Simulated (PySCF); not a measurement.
# SnH2Cl (SMILES [Cl][SnH2]) at UPBE/STO-6G

Aim: the vertical ionisation energy of SnH2Cl at UPBE/STO-6G, from 2 runs. The job is set up through a Python script.

Program for the calculation: PySCF 2.14.0.

4 further runs of the same task are left out: 4 set aside as unsound or not needed.

## (1) Starting point

SnH2Cl has 4 atoms, charge 0, and is taken as a doublet. As SMILES, `[Cl][SnH2]`. Geometry: relaxed at PBE0-D4/def2-TZVP.

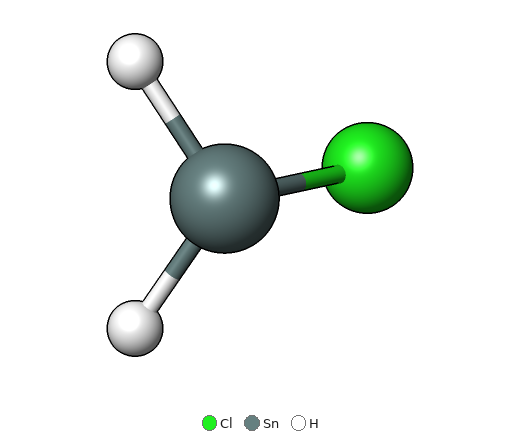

The structure, seen from a chosen angle (chlorine green, tin teal, hydrogen white).

## (2) A single-point energy at UPBE/STO-6G

Input file calc.py:

```python
from pyscf import gto, dft

system = gto.M(
    atom='''
Cl  -1.882600   0.398400  -0.585000
Sn   0.380000  -0.179600  -0.397100
H    0.412500  -1.500000   0.709600
H    1.145500   1.221000   0.252100
''',
    verbose=4,
    spin=1,
    basis='sto-6g',
    charge=0,
    max_memory=1860,
)

mf = dft.UKS(system)
mf.xc = 'pbe'
mf.grids.level = 5
mf.conv_tol = 1e-10
mf.kernel()
if not mf.converged:
    mf = mf.newton().run(mf.mo_coeff, mf.mo_occ)

etot = mf.e_tot
print(f'total energy: {etot:.8f} hartree')
```

Command:

```sh
$ OMP_NUM_THREADS=1 python calc.py
```

The log of the run:

```text
PySCF version 2.14.0

[INPUT] num. atoms = 4
[INPUT] num. electrons = 69
[INPUT] charge = 0
[INPUT] spin (= nelec alpha-beta = 2S) = 1
[INPUT] symmetry False subgroup None
[INPUT] Mole.unit = angstrom
[INPUT] Symbol           X                Y                Z      unit          X                Y                Z       unit  Magmom
[INPUT]  1 Cl    -1.882600000000   0.398400000000  -0.585000000000 AA   -3.557598402106   0.752866888027  -1.105489782871 Bohr   0.0
[INPUT]  2 Sn     0.380000000000  -0.179600000000  -0.397100000000 AA    0.718095927335  -0.339394811972  -0.750410244065 Bohr   0.0
[INPUT]  3 H      0.412500000000  -1.500000000000   0.709600000000 AA    0.779512026383  -2.834589186848   1.340949657991 Bohr   0.0
[INPUT]  4 H      1.145500000000   1.221000000000   0.252100000000 AA    2.164681275689   2.307355598094   0.476399956003 Bohr   0.0

nuclear repulsion = 228.427548592441
number of shells = 18
number of NR pGTOs = 228
number of NR cGTOs = 38
basis = sto-6g
ecp = {}

******** <class 'pyscf.dft.uks.UKS'> ********
method = UKS
initial guess = minao
damping factor = 0
level_shift factor = 0
DIIS = <class 'pyscf.scf.diis.CDIIS'>
diis_start_cycle = 1
diis_space = 8
diis_damp = 0
SCF conv_tol = 1e-10
SCF conv_tol_grad = None
SCF max_cycles = 50
direct_scf = True
direct_scf_tol = 1e-13
number electrons alpha = 35  beta = 34
XC library pyscf.dft.libxc version 7.0.0
    S. Lehtola, C. Steigemann, M. J.T. Oliveira, and M. A.L. Marques.,  SoftwareX 7, 1–5 (2018)
XC functionals = pbe
    J. P. Perdew, K. Burke, and M. Ernzerhof.,  Phys. Rev. Lett. 77, 3865 (1996)
    J. P. Perdew, K. Burke, and M. Ernzerhof.,  Phys. Rev. Lett. 78, 1396 (1997)
    J. P. Perdew, K. Burke, and M. Ernzerhof.,  Phys. Rev. Lett. 77, 3865 (1996)
    J. P. Perdew, K. Burke, and M. Ernzerhof.,  Phys. Rev. Lett. 78, 1396 (1997)
radial grids:
    Treutler-Ahlrichs [JCP 102, 346 (1995); DOI:10.1063/1.469408] (M4) radial grids

becke partition: Becke, JCP 88, 2547 (1988); DOI:10.1063/1.454033
pruning grids: <function nwchem_prune>
grids dens level: 5
symmetrized grids: False
atomic radii adjust function: <function treutler_atomic_radii_adjust>
small_rho_cutoff = 0
Set gradient conv threshold to 1e-05
tot grids = 137136
init E= -6441.43373030593
[... the frontier-level lines of each cycle are left out ...]


cycle= 1 E= -6455.50773210906  delta_E= -14.1  |g|= 0.207  |ddm|= 1.78
cycle= 2 E= -6455.52400665919  delta_E= -0.0163  |g|= 0.125  |ddm|= 0.691
cycle= 3 E= -6455.54095997782  delta_E= -0.017  |g|= 0.0255  |ddm|= 0.361
cycle= 4 E= -6455.54172611148  delta_E= -0.000766  |g|= 0.00745  |ddm|= 0.0871
cycle= 5 E= -6455.54181309038  delta_E= -8.7e-05  |g|= 0.000328  |ddm|= 0.0252
cycle= 6 E= -6455.54181334902  delta_E= -2.59e-07  |g|= 7.98e-05  |ddm|= 0.00142
cycle= 7 E= -6455.54181336741  delta_E= -1.84e-08  |g|= 1.54e-05  |ddm|= 0.00047
cycle= 8 E= -6455.5418133679  delta_E= -4.87e-10  |g|= 1.18e-06  |ddm|= 6.97e-05
cycle= 9 E= -6455.5418133679  delta_E= 9.09e-13  |g|= 2.46e-07  |ddm|= 6.28e-06
Extra cycle  E= -6455.54181336789  delta_E= 5.46e-12  |g|= 1.55e-07  |ddm|= 1.41e-06
converged SCF energy = -6455.54181336789  <S^2> = 0.7507906  2S+1 = 2.0007904
total energy: -6455.54181337 hartree
```

Wall time 9.9 s (1 thread of Arm Neoverse V2, shared host); peak memory 0.29 GiB.

## (3) The singlet cation at the same level

Input file run.py:

```python
from pyscf import gto, dft

system = gto.M(
    atom='''
Cl    -3.557598     0.752867    -1.105490
Sn     0.718096    -0.339395    -0.750410
H      0.779512    -2.834589     1.340950
H      2.164681     2.307356     0.476400
''',
    max_memory=1860,
    verbose=3,
    charge=1,
    basis='sto-6g',
    unit='bohr',
)

ks = dft.RKS(system, xc='pbe')
ks.conv_tol = 1e-10
ks.grids.level = 5
ks.kernel()
if not ks.converged:
    ks = ks.newton().run(ks.mo_coeff, ks.mo_occ)

etot = ks.e_tot
print('E = %.10f Eh' % etot)
```

Command:

```sh
$ OMP_NUM_THREADS=1 python run.py
```

The log of the run:

```text
converged SCF energy = -6455.3004706504
E = -6455.3004706504 Eh
```

It took 7.5 s on 1 thread of Arm Neoverse V2, shared host; peak memory 0.28 GiB.

## (4) What came out

At UPBE/STO-6G:

| quantity | value |
| --- | --- |
| doublet SnH2Cl: total energy | -6455.54181 Eh |
| doublet SnH2Cl: dipole moment | 2.95 D |
| doublet SnH2Cl: HOMO energy (highest over α and β) | -2.86 eV |
| doublet SnH2Cl: LUMO energy (lowest over α and β) | -1.34 eV |
| doublet SnH2Cl: ⟨S²⟩ | 0.751 |
| singlet cation: total energy | -6455.30047 Eh |
| singlet cation: HOMO energy | -11.84 eV |
| singlet cation: LUMO energy | -10.11 eV |
| singlet cation: HOMO–LUMO gap | 1.73 eV |
| vertical ionisation energy (to the singlet cation) | 6.567 eV |

Removing an electron at fixed nuclei costs 6.57 eV (634 kJ/mol). Only the singlet of the ionised species was computed; a triplet could lie lower. In a minimal basis such a difference can be off by several eV, whatever the method. Mulliken charges (doublet SnH2Cl) run from -0.36 on Cl1 to +0.59 on Sn2; they depend strongly on the basis. Relativity is left out (doublet SnH2Cl) although the molecule holds a heavy atom. Relativity is left out (singlet cation) although the molecule holds a heavy atom.
